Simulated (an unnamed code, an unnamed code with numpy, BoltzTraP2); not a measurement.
## CuI: hole mobility, acoustic against temperature, fitted and tested on a withheld row

System: CuI, 2 Cu and 2 I in the cell, space group P4/nmm. Cell as run: a = 3.957, b = 3.957, c = 6.181 Å, angles 90.0, 90.0, 90.0°, 4 atoms. From the study “What limits the mobility in CuI”.

Method: DFT LDA, scalar-relativistic, plane waves, PAW (unnamed code). Settings shared by all rows: cutoff 420 eV. The relaxation-time mobilities include in-scattering, computed again from the inputs after a first pass without it. The continuum model cannot tell whether a carrier traps itself on a few atoms, as holes do in many halides and oxides. Two models stand side by side: the polaron model dresses the carrier and counts polar modes alone, while the relaxation-time model keeps the bare mass and adds acoustic and impurity scattering, so their mobilities need not agree. Hellwarth's formula also reads low where kT is well under the phonon energy, by about 3kT/2ħω. These are closed-form models on parabolic, isotropic bands, good for trends.

Models at n = N_ionised = 1e16 cm^-3; no intervalley or optical deformation scattering.

The table, with one value held back:

```
temperature (K)  hole mobility, acoustic (cm²/Vs)
            100                              2790
            150                              1520
            200                               988
            300                               538
            400                                 ?
            500                               250
            700                               151
```

Q: Fit the rows given and predict the hole mobility, acoustic at temperature = 400 K.

**Law.** Phonon-limited mobilities often follow a power of the temperature over a limited range, a straight line of ln μ against ln T. Only rows from 200 K up are used. In symbols, ln μ = c0 + c1 ln T, with hole mobility, acoustic in cm²/Vs.

**Fit.** Least squares on 4 rows: the means are 5.94195 for ln T and 5.9306 for ln μ; the sums about the means are Sxx = 0.916402 and Sxy = -1.37416. So c1 = Sxy/Sxx = -1.4995 and c0 = 5.9306 − c1 × 5.94195 = 14.841.

```
temperature (K)    ln T    ln μ  computed    fit  computed − fit
            200  5.2983  6.8957       988  988.5            -0.5
            300  5.7038  6.2879       538  538.2            -0.2
            500  6.2146  5.5215       250  250.2            -0.2
            700  6.5511  5.0173       151  151.1            -0.1
```

The exponent is c1 = -1.5, so μ goes as T^-1.5 over this range. This recovers the T^(−3/2) law that the deformation-potential formula has built in.

**Prediction.** At temperature = 400 K, ln T = 5.9915, the fit gives ln μ = 5.8567, so the law predicts 349.6 cm²/Vs. The computed value is 349 cm²/Vs, within one unit of its last digit of the prediction. The row lies between fitted rows, so this is an interpolation.

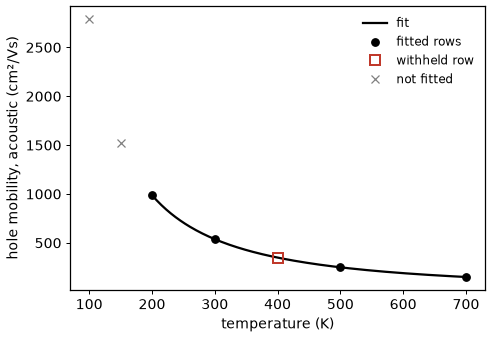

The rows, the fitted law and the withheld row.

Wall times in the study that this comes from, which may hold more runs than are used here (LDA, CuI, 4 atoms), all on 2 threads of Arm Neoverse V2, shared host:

| program | run | k-mesh | cutoff | dense mesh | runs | wall time |
| --- | --- | --- | --- | --- | --- | --- |
| unnamed code | SCF | 4×4×4 | 420 eV | – | 1 | 3.1 s |
| unnamed code | cell relaxation | 8×8×4 | 420 eV | – | 1 | 44 s |
| unnamed code | cell relaxation | 8×8×6 | 420 eV | – | 2 | 19 to 42 s each |
| unnamed code | SCF, dense-mesh levels and bands, from a saved state | 8×8×6 | 420 eV | 14×14×10 | 1 | 30 s |
| unnamed code | SCF and states at listed k-points, from a saved state | 8×8×6 | 420 eV | – | 3 | 8.6 to 27 s each |
| BoltzTraP2 | BoltzTraP2 interpolation and integration | – | – | 14×14×10 | 1 | 5.4 s |
| unnamed code | relaxation of atoms and states at listed k-points | 6×6×4 | 420 eV | – | 6 | 16 to 28 s each |
| unnamed code | DFPT phonons | 8×8×6 | 420 eV | – | 1 | 5.6 min |

[Launcher and loader lines and one remark on files are left out of these logs.]

[Logs are printed without paths, hosts, clocks, repeated set-up lines and the standing remarks that a program may print on its own settings, such as how far it seeks lower states.]

[Hosts, paths, dates, database ids (printed as entryN), source tags and the programs' standing remarks are cut or masked in the printed files.]
